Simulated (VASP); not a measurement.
# NaCl: band edges, masses and strain, part 4 of 6

Aim: the gap of NaCl, the masses at its band edges and their response to strain. The start is a computed cell from the Materials Project.

VASP 6.6.1, plane waves and PAW; the level of theory is named at each step.

So far, least gap on mesh and path (eV): step 3 (bands on a dense mesh, PBEsol) 3.83; step 5 (bands with spin-orbit coupling, PBEsol, spin-orbit coupling) 3.83.

## 7. Dielectric tensor, Born charges and zone-centre modes (continued)

Level of this step: PBEsol; plane waves and PAW (Na_pv, Cl) (VASP).

Born effective charge (e), principal values of the symmetric part by kind of site:

```tsv
atom	atoms with these values	low	middle	high	mean
Na1	1	1.19	1.19	1.19	1.19
Cl2	1	-1.19	-1.19	-1.19	-1.19
```

In full for Na1:

```
1.19 0.00 0.00
0.00 1.19 0.00
0.00 0.00 1.19
```

Infrared lines, with heights relative to the strongest:

```tsv
position (cm⁻¹)	lines merged	squared mode dipole, relative
75	3	100
```

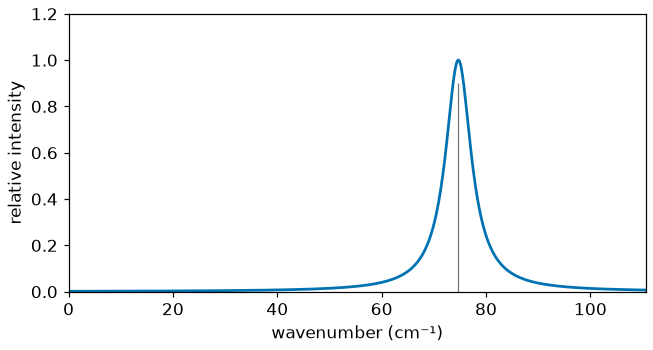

The infrared spectrum, broadened with Lorentzians of width 6 cm⁻¹; bars mark the lines.

Transverse limit, no LO-TO splitting. The modes at Γ (shares of kinetic energy by element, %):

```tsv
mode	frequency (cm⁻¹)	symmetry	IR	Na %	Cl %
1	-2.0	acoustic	7.2e-5	42	58
2	-2.0	acoustic	7.2e-5	42	58
3	-2.0	acoustic	7.2e-5	42	58
4	74.7	T1u	0.10	58	42
5	74.7	T1u	0.10	58	42
6	74.7	T1u	0.10	58	42
```

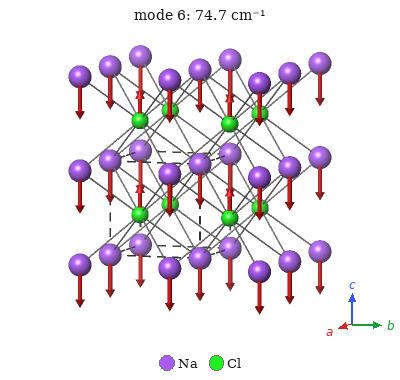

Displacement patterns of mode 6 at Γ; arrows are exaggerated. 2×2×2 cells are drawn. Some periodic images of atoms are drawn too.

## 8. Bands on the mesh of the strain series

The unstrained gap is taken on the mesh of the strained cells, so that mesh errors cancel.

The input, INCAR:

```
SYSTEM = NaCl
PREC = Accurate
ENCUT = 400
EDIFF = 1E-06
NELM = 100
ISMEAR = 0
SIGMA = 0.02
LREAL = .FALSE.
ALGO = Normal
GGA = PS
NBANDS = 19
LORBIT = 11
LWAVE = .FALSE.
LCHARG = .FALSE.
KPAR = 4
ISIF = 2
```

The input, POSCAR:

```
NaCl
1.0
    3.5021900000      0.0000000000      0.0000000000
    0.0000000000      3.5021900000      0.0000000000
    0.0000000000      0.0000000000      3.5021900000
Na Cl
1 1
Direct
    0.0000000000      0.0000000000      0.0000000000
    0.5000000000      0.5000000000      0.5000000000
```

The input, KPOINTS:

```
Automatic mesh
0
Gamma
8 8 8
0 0 0
```

The input, KPOINTS_OPT:

```
Line mode
16
Line-mode
Reciprocal
  0.00000000   0.00000000   0.00000000 GAMMA
  0.00000000   0.50000000   0.00000000 X

  0.00000000   0.50000000   0.00000000 X
  0.50000000   0.50000000   0.00000000 M

  0.50000000   0.50000000   0.00000000 M
  0.00000000   0.00000000   0.00000000 GAMMA

  0.00000000   0.00000000   0.00000000 GAMMA
  0.50000000   0.50000000   0.50000000 R

  0.50000000   0.50000000   0.50000000 R
  0.00000000   0.50000000   0.00000000 X

  0.50000000   0.50000000   0.00000000 M
  0.50000000   0.50000000   0.50000000 R
```

Potentials, in the order of the species: Na_pv and Cl (PBE family, release 64).

Command:

```console
$ mpirun -np 4 vasp_std
```

Output:

```text
[... set-up lines as in an earlier step ...]
 entering main loop
       N       E                     dE             d eps       ncg     rms          rms(c)
DAV:   1     0.997028264427E+02    0.99703E+02   -0.56319E+03  1377   0.623E+02
DAV:   2     0.574740292899E+00   -0.99128E+02   -0.89563E+02  1511   0.210E+02
DAV:   3    -0.684569954145E+01   -0.74204E+01   -0.73598E+01  1602   0.559E+01
DAV:   4    -0.693661510164E+01   -0.90916E-01   -0.90850E-01  1646   0.625E+00
DAV:   5    -0.693784877246E+01   -0.12337E-02   -0.12336E-02  1572   0.777E-01    0.212E+00
DAV:   6    -0.674973851711E+01    0.18811E+00   -0.19090E-01  1679   0.264E+00    0.141E+00
DAV:   7    -0.672417329206E+01    0.25565E-01   -0.60187E-02  1844   0.135E+00    0.976E-01
DAV:   8    -0.672319863732E+01    0.97465E-03   -0.95419E-03  1441   0.672E-01    0.426E-01
DAV:   9    -0.672290460430E+01    0.29403E-03   -0.45375E-04  1625   0.112E-01    0.206E-01
DAV:  10    -0.672291892713E+01   -0.14323E-04   -0.14986E-04  1622   0.544E-02    0.170E-02
DAV:  11    -0.672291841691E+01    0.51022E-06   -0.44049E-06  1524   0.123E-02
   1 F= -.67229184E+01 E0= -.67229184E+01  d E =-.240385E-30
 Start KPOINTS_OPT (optional k-point list driver)
k-point batch [1-35\96]
       N       E                     dE             ncg
DAV:   1    -0.194105688251E+04   -0.12460E+05     1365
DAV:   2    -0.532158735006E+04   -0.33805E+04     1530
DAV:   3    -0.556685836239E+04   -0.24527E+03     1595
DAV:   4    -0.556991533257E+04   -0.30570E+01     1611
DAV:   5    -0.556995817383E+04   -0.42841E-01     1636
DAV:   6    -0.556995919981E+04   -0.10260E-02     1595
DAV:   7    -0.556995922988E+04   -0.30072E-04     1675
DAV:   8    -0.556995923070E+04   -0.82127E-06     1222
[...]
k-point batch [71-96\96]
       N       E                     dE             ncg
DAV:   1     0.308504473929E+04   -0.13428E+05      991
DAV:   2     0.533136260440E+03   -0.25519E+04     1187
DAV:   3     0.361194955611E+03   -0.17194E+03     1255
DAV:   4     0.359120212362E+03   -0.20747E+01     1214
DAV:   5     0.359092690404E+03   -0.27522E-01     1256
DAV:   6     0.359092079705E+03   -0.61070E-03     1187
DAV:   7     0.359092062679E+03   -0.17025E-04     1263
DAV:   8     0.359092062234E+03   -0.44513E-06     1021
```

The job ended after 7 s (4 MPI ranks of AMD EPYC 9R14 (Zen 4), shared host; peak memory 0.49 GiB).

OUTCAR, selected parts (step 8):

```text
   k-points           NKPTS =     35   k-points in BZ     NKDIM =     35   number of bands    NBANDS=     19

   NELECT =      14.0000    total number of electrons

 E-fermi :   0.5278

 k-point     2 :       0.1250    0.0000    0.0000
  band No.  band energies     occupation
    ...
      3     -21.5090      2.00000
      4     -12.9500      2.00000
      5      -0.6344      2.00000
      6      -0.0952      2.00000
      7      -0.0952      2.00000
      8       4.6605      0.00000
      9       8.9526      0.00000
     10       9.1167      0.00000
     11      14.6474      0.00000
     12      14.6474      0.00000
    ...

  Total       -0.3779846     -0.3779846     -0.3779846      0.0000000      0.0000000     -0.0000000
  in kB      -14.0982617    -14.0982617    -14.0982617      0.0000000      0.0000000     -0.0000000
  external PRESSURE =     -14.0982617 kB  Pullay stress =       0.0000000 kB

  FREE ENERGIE OF THE ION-ELECTRON SYSTEM (eV)
  ---------------------------------------------------
  free  energy   TOTEN  =        -6.7229184169 eV

  energy  without entropy=       -6.7229184169  energy(sigma->0) =       -6.72291842

[... 10 parts as in an earlier step ...]

[... 7 further parts left out ...]
```

Numbers from this step:

| Item | Value |
| --- | --- |
| electronic steps | 11 |
| bands | 19 |
| irreducible k points | 35 |
| free energy (TOTEN) | -6.723 eV |
| Fermi energy | 0.5278 eV |
| pressure | -1.410 GPa |
| least direct gap on mesh and path | 4.334 eV |

Electronic bands along the path, in eV, zero at the valence-band top; v1 is the highest filled band, c1 the lowest empty one:

```tsv
point	v3	v2	v1	c1	c2	c3	c4
Γ	-0.50	-0.50	-0.50	3.83	8.41	8.41	15.58
X	-3.00	-0.26	-0.26	6.74	8.49	10.38	11.77
M	-2.31	-2.31	0.00	5.42	9.73	10.87	10.87
Γ	-0.50	-0.50	-0.50	3.83	8.41	8.41	15.58
R	-1.88	-1.88	-1.88	6.96	6.96	6.96	11.66
X	-3.00	-0.26	-0.26	6.74	8.49	10.38	11.77
jump to M	-2.31	-2.31	0.00	5.42	9.73	10.87	10.87
R	-1.88	-1.88	-1.88	6.96	6.96	6.96	11.66
```

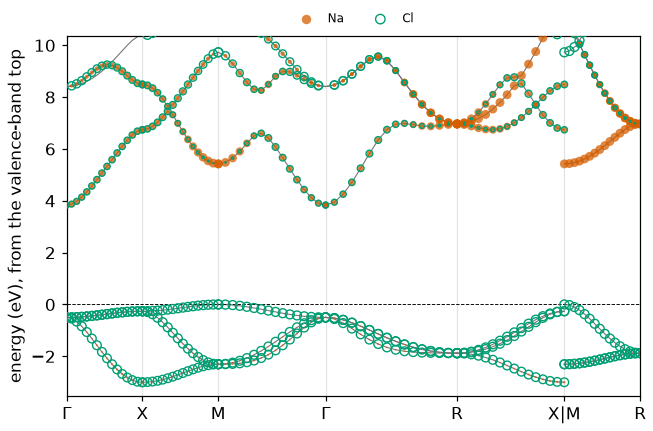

Electronic bands along the path; dots are coloured as in the legend, and their area grows with the weight.

The path shows an indirect gap of 3.83 eV (valence top at M, conduction bottom at Γ). The least direct gap is 4.33 eV.

## 9. Strained cell, atoms relaxed, strain hydrostatic -0.5 %

Strain can move atoms inside the cell where symmetry leaves them free, so a relaxation comes before the gap is read.

INCAR, as its differences from that of step 8:

```diff
@@ -10,3 +10,3 @@
 GGA = PS
-NBANDS = 19
+NBANDS = 13
 LORBIT = 11
@@ -15,2 +15,5 @@
 KPAR = 4
+IBRION = 2
+NSW = 30
 ISIF = 2
+EDIFFG = -0.003
```

The input, POSCAR:

```
NaCl
1.0
    3.4846790500      0.0000000000      0.0000000000
    0.0000000000      3.4846790500      0.0000000000
    0.0000000000      0.0000000000      3.4846790500
Na Cl
1 1
Direct
    0.0000000000      0.0000000000      0.0000000000
    0.5000000000      0.5000000000      0.5000000000
```

KPOINTS is that of step 8.

Command:

```console
$ mpirun -np 4 vasp_std
```

Output:

```text
[... set-up lines as in an earlier step ...]
 entering main loop
       N       E                     dE             d eps       ncg     rms          rms(c)
DAV:   1     0.890894640005E+02    0.89089E+02   -0.62250E+03   918   0.903E+02
DAV:   2    -0.224760363330E+00   -0.89314E+02   -0.83219E+02   993   0.254E+02
DAV:   3    -0.683236379046E+01   -0.66076E+01   -0.65736E+01  1160   0.686E+01
DAV:   4    -0.693618846135E+01   -0.10382E+00   -0.10378E+00  1025   0.953E+00
DAV:   5    -0.693853882954E+01   -0.23504E-02   -0.23503E-02  1151   0.140E+00    0.214E+00
DAV:   6    -0.675370202313E+01    0.18484E+00   -0.26114E-01  1126   0.388E+00    0.144E+00
DAV:   7    -0.672816095460E+01    0.25541E-01   -0.74942E-02  1235   0.195E+00    0.956E-01
DAV:   8    -0.672715470838E+01    0.10062E-02   -0.86406E-03   965   0.934E-01    0.352E-01
DAV:   9    -0.672697177117E+01    0.18294E-03   -0.38300E-04  1090   0.152E-01    0.184E-01
DAV:  10    -0.672699289336E+01   -0.21122E-04   -0.20476E-04   980   0.901E-02    0.218E-02
DAV:  11    -0.672699005148E+01    0.28419E-05   -0.11416E-05  1040   0.268E-02    0.555E-03
DAV:  12    -0.672699011574E+01   -0.64259E-07   -0.85130E-07   985   0.644E-03
   1 F= -.67269901E+01 E0= -.67269901E+01  d E =-.672699E+01
 curvature:   0.00 expect dE= 0.000E+00 dE for cont linesearch  0.000E+00
 trial: gam= 0.00000 g(F)=  0.000E+00 g(S)=  0.000E+00 ort = 0.000E+00 (trialstep = 0.100E+01)
 search vector abs. value=  0.100E-09
 reached required accuracy - stopping structural energy minimisation
```

Run time: 2.8 s. Hardware: 4 MPI ranks; peak memory 0.42 GiB.

OUTCAR, selected parts (step 9):

```text
   ENCUT  =  400.0 eV  29.40 Ry    5.42 a.u.   5.68  5.68  5.68*2*pi/ulx,y,z

   NELECT =      14.0000    total number of electrons

 E-fermi :   0.6572

 k-point     1 :       0.0000    0.0000    0.0000
  band No.  band energies     occupation
    ...
      3     -21.3906      2.00000
      4     -12.9484      2.00000
      5      -0.0363      2.00000
      6      -0.0363      2.00000
      7      -0.0363      2.00000
      8       4.3587      0.00000
      9       8.8687      0.00000
     10       8.8687      0.00000
     11      16.1983      0.00000
     12      16.1983      0.00000
    ...

  Total       -0.2737943     -0.2737943     -0.2737943     -0.0000000      0.0000000     -0.0000000
  in kB      -10.3668464    -10.3668464    -10.3668464     -0.0000000      0.0000000     -0.0000000
  external PRESSURE =     -10.3668464 kB  Pullay stress =       0.0000000 kB

 POSITION                                       TOTAL-FORCE (eV/Angst)
 -----------------------------------------------------------------------------------
      0.00000      0.00000      0.00000         0.000000      0.000000      0.000000
      1.74234      1.74234      1.74234         0.000000      0.000000      0.000000
 -----------------------------------------------------------------------------------
    total drift:                                0.000000     -0.000000     -0.000000

  FREE ENERGIE OF THE ION-ELECTRON SYSTEM (eV)
  ---------------------------------------------------
  free  energy   TOTEN  =        -6.7269901157 eV

  energy  without entropy=       -6.7269901157  energy(sigma->0) =       -6.72699012

[... 6 parts as in an earlier step ...]

[... 11 further parts left out ...]
```

CONTCAR:

```
NaCl
   1.00000000000000
     3.4846790500000000    0.0000000000000000    0.0000000000000000
     0.0000000000000000    3.4846790500000000    0.0000000000000000
     0.0000000000000000    0.0000000000000000    3.4846790500000000
  Na              Cl
     1     1
Direct
     0.0000000000000000    0.0000000000000000    0.0000000000000000
     0.5000000000000000    0.5000000000000000    0.5000000000000000
```

The forces vanish from the start, and no atom moves.

Numbers from this step:

```yaml
electronic_steps: 12
bands: 13
free_energy_toten: -6.727 eV
fermi_energy: 0.6572 eV
pressure: -1.037 GPa
gap_on_the_k_mesh: 3.882 eV
least_direct_gap_on_the_k_mesh: 4.395 eV
```

## 10. Bands of the strained cell, strain hydrostatic -0.5 %

The gap is read at the strained, relaxed geometry.

INCAR, as its differences from that of step 9:

```diff
@@ -10,3 +10,3 @@
 GGA = PS
-NBANDS = 13
+NBANDS = 19
 LORBIT = 11
@@ -15,5 +15,2 @@
 KPAR = 4
-IBRION = 2
-NSW = 30
 ISIF = 2
-EDIFFG = -0.003
```

POSCAR is that of step 9.

KPOINTS is that of step 9.

KPOINTS_OPT is that of step 8.

Command:

```console
$ mpirun -np 4 vasp_std
```

Output:

```text
[... set-up lines as in an earlier step ...]
 entering main loop
       N       E                     dE             d eps       ncg     rms          rms(c)
DAV:   1     0.965887397908E+02    0.96589E+02   -0.55001E+03  1382   0.616E+02
DAV:   2    -0.303931800520E+00   -0.96893E+02   -0.88257E+02  1537   0.210E+02
DAV:   3    -0.686103286831E+01   -0.65571E+01   -0.65072E+01  1658   0.530E+01
DAV:   4    -0.693756803891E+01   -0.76535E-01   -0.76485E-01  1638   0.582E+00
DAV:   5    -0.693859333040E+01   -0.10253E-02   -0.10252E-02  1599   0.712E-01    0.214E+00
DAV:   6    -0.675354901500E+01    0.18504E+00   -0.18494E-01  1649   0.265E+00    0.142E+00
DAV:   7    -0.672823444431E+01    0.25315E-01   -0.59357E-02  1845   0.136E+00    0.982E-01
DAV:   8    -0.672726707603E+01    0.96737E-03   -0.93761E-03  1444   0.672E-01    0.430E-01
DAV:   9    -0.672697554928E+01    0.29153E-03   -0.46009E-04  1601   0.114E-01    0.202E-01
DAV:  10    -0.672699044256E+01   -0.14893E-04   -0.13587E-04  1642   0.532E-02    0.168E-02
DAV:  11    -0.672698989336E+01    0.54920E-06   -0.40200E-06  1550   0.121E-02
   1 F= -.67269899E+01 E0= -.67269899E+01  d E =-.826531E-56
 Start KPOINTS_OPT (optional k-point list driver)
k-point batch [1-35\96]
       N       E                     dE             ncg
DAV:   1    -0.189462804376E+04   -0.12715E+05     1350
DAV:   2    -0.527246448550E+04   -0.33778E+04     1480
DAV:   3    -0.552091001395E+04   -0.24845E+03     1602
DAV:   4    -0.552406663690E+04   -0.31566E+01     1626
DAV:   5    -0.552410804276E+04   -0.41406E-01     1590
DAV:   6    -0.552410899352E+04   -0.95077E-03     1661
DAV:   7    -0.552410902054E+04   -0.27020E-04     1601
DAV:   8    -0.552410902125E+04   -0.70961E-06     1322
[...]
k-point batch [71-96\96]
       N       E                     dE             ncg
DAV:   1     0.328717767117E+04   -0.13852E+05     1007
DAV:   2     0.772136605093E+03   -0.25150E+04     1173
DAV:   3     0.602016201866E+03   -0.17012E+03     1236
DAV:   4     0.599998544675E+03   -0.20177E+01     1295
DAV:   5     0.599973209200E+03   -0.25335E-01     1212
DAV:   6     0.599972658490E+03   -0.55071E-03     1269
DAV:   7     0.599972643385E+03   -0.15105E-04     1198
DAV:   8     0.599972643000E+03   -0.38490E-06     1068
```

The job ended after 7.2 s (4 MPI ranks; peak memory 0.49 GiB).

OUTCAR, selected parts (step 10):

```text
   NELECT =      14.0000    total number of electrons

 E-fermi :   0.6952

 k-point     1 :       0.0000    0.0000    0.0000
  band No.  band energies     occupation
    ...
      3     -21.3901      2.00000
      4     -12.9483      2.00000
      5      -0.0363      2.00000
      6      -0.0363      2.00000
      7      -0.0363      2.00000
      8       4.3585      0.00000
      9       8.8686      0.00000
     10       8.8686      0.00000
     11      16.1983      0.00000
     12      16.1983      0.00000
    ...

  Total       -0.2778682     -0.2778682     -0.2778682     -0.0000000     -0.0000000      0.0000000
  in kB      -10.5211000    -10.5211000    -10.5211000     -0.0000000     -0.0000000      0.0000000
  external PRESSURE =     -10.5211000 kB  Pullay stress =       0.0000000 kB

 POSITION                                       TOTAL-FORCE (eV/Angst)
 -----------------------------------------------------------------------------------
      0.00000      0.00000      0.00000         0.000000      0.000000      0.000000
      1.74234      1.74234      1.74234         0.000000      0.000000      0.000000
 -----------------------------------------------------------------------------------
    total drift:                               -0.000000     -0.000000     -0.000000

  FREE ENERGIE OF THE ION-ELECTRON SYSTEM (eV)
  ---------------------------------------------------
  free  energy   TOTEN  =        -6.7269898934 eV

  energy  without entropy=       -6.7269898934  energy(sigma->0) =       -6.72698989

[... 9 parts as in an earlier step ...]

[... 8 further parts left out ...]
```

This step gave:

* electronic steps: 11
* bands: 19
* Fermi energy: 0.6952 eV
* pressure: -1.052 GPa
* least gap on mesh and path: 3.882 eV
* least direct gap on mesh and path: 4.395 eV

Electronic bands along the path, in eV, zero at the valence-band top; v1 is the highest filled band, c1 the lowest empty one:

```tsv
point	v3	v2	v1	c1	c2	c3	c4
Γ	-0.51	-0.51	-0.51	3.88	8.39	8.39	15.72
X	-3.07	-0.27	-0.27	6.79	8.59	10.37	11.80
M	-2.36	-2.36	0.00	5.42	9.76	10.96	10.96
Γ	-0.51	-0.51	-0.51	3.88	8.39	8.39	15.72
R	-1.93	-1.93	-1.93	6.96	6.96	6.96	11.78
X	-3.07	-0.27	-0.27	6.79	8.59	10.37	11.80
jump to M	-2.36	-2.36	0.00	5.42	9.76	10.96	10.96
R	-1.93	-1.93	-1.93	6.96	6.96	6.96	11.78
```

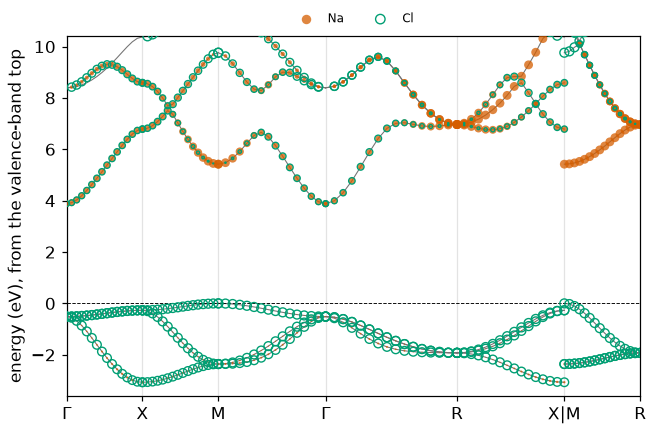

Electronic bands along the path; dots are coloured as in the legend, and their area grows with the weight.

For the least gap on mesh and path, step 8 gave 3.83 eV; this run, with strain hydrostatic -0.5 %, gives 3.88 eV.

## 11. Strained cell, atoms relaxed, strain hydrostatic 0.5 %

INCAR, as its differences from that of step 10:

```diff
@@ -10,3 +10,3 @@
 GGA = PS
-NBANDS = 19
+NBANDS = 13
 LORBIT = 11
@@ -15,2 +15,5 @@
 KPAR = 4
+IBRION = 2
+NSW = 30
 ISIF = 2
+EDIFFG = -0.003
```

The input, POSCAR:

```
NaCl
1.0
    3.5197009500      0.0000000000      0.0000000000
    0.0000000000      3.5197009500      0.0000000000
    0.0000000000      0.0000000000      3.5197009500
Na Cl
1 1
Direct
    0.0000000000      0.0000000000      0.0000000000
    0.5000000000      0.5000000000      0.5000000000
```

KPOINTS is that of step 10.

Command:

```console
$ mpirun -np 4 vasp_std
```

Output:

```text
[... set-up lines as in an earlier step ...]
 entering main loop
       N       E                     dE             d eps       ncg     rms          rms(c)
DAV:   1     0.874004244321E+02    0.87400E+02   -0.62442E+03   926   0.908E+02
DAV:   2     0.535793956999E+00   -0.86865E+02   -0.79287E+02  1016   0.248E+02
DAV:   3    -0.680646618925E+01   -0.73423E+01   -0.72909E+01  1160   0.696E+01
DAV:   4    -0.693315356660E+01   -0.12669E+00   -0.12663E+00  1025   0.986E+00
[...]
DAV:  10    -0.671747365423E+01   -0.26045E-04   -0.22692E-04  1010   0.912E-02    0.234E-02
DAV:  11    -0.671747048804E+01    0.31662E-05   -0.12451E-05  1055   0.268E-02    0.633E-03
DAV:  12    -0.671747056226E+01   -0.74225E-07   -0.99696E-07  1025   0.710E-03
   1 F= -.67174706E+01 E0= -.67174706E+01  d E =-.671747E+01
[...]
reached required accuracy - stopping structural energy minimisation
```

The job ended after 3 s (4 MPI ranks; peak memory 0.43 GiB; 8.7 s of CPU time).

Parts of OUTCAR (step 11):

```text
  Total       -0.4675503     -0.4675503     -0.4675503     -0.0000000     -0.0000000     -0.0000000
  in kB      -17.1799383    -17.1799383    -17.1799383     -0.0000000     -0.0000000     -0.0000000
  external PRESSURE =     -17.1799383 kB  Pullay stress =       0.0000000 kB

 POSITION                                       TOTAL-FORCE (eV/Angst)
 -----------------------------------------------------------------------------------
      0.00000      0.00000      0.00000         0.000000      0.000000      0.000000
      1.75985      1.75985      1.75985         0.000000      0.000000      0.000000
 -----------------------------------------------------------------------------------
    total drift:                                0.000000     -0.000000     -0.000000

  FREE ENERGIE OF THE ION-ELECTRON SYSTEM (eV)
  ---------------------------------------------------
  free  energy   TOTEN  =        -6.7174705623 eV

  energy  without entropy=       -6.7174705623  energy(sigma->0) =       -6.71747056

[... 2 parts as in an earlier step ...]

[... 2 further parts left out ...]
[key lines of the parts left out:]
E-fermi :   0.4268
```

The forces vanish from the start, and no atom moves.

(Part 4 of 6 ends here.)

[Lines on the potential files, build, host, timing and source positions are cut from VASP's logs without a mark.]

[Logs are printed without paths, hosts, clocks, repeated set-up lines and the standing remarks that a program may print on its own settings, such as how far it seeks lower states.]

[Hosts, paths, dates, database ids (printed as entryN), source tags and the programs' standing remarks are cut or masked in the printed files.]

[In band tables of VASP the shares of atoms and orbitals are scaled to a sum of 1 inside the atoms' spheres.]
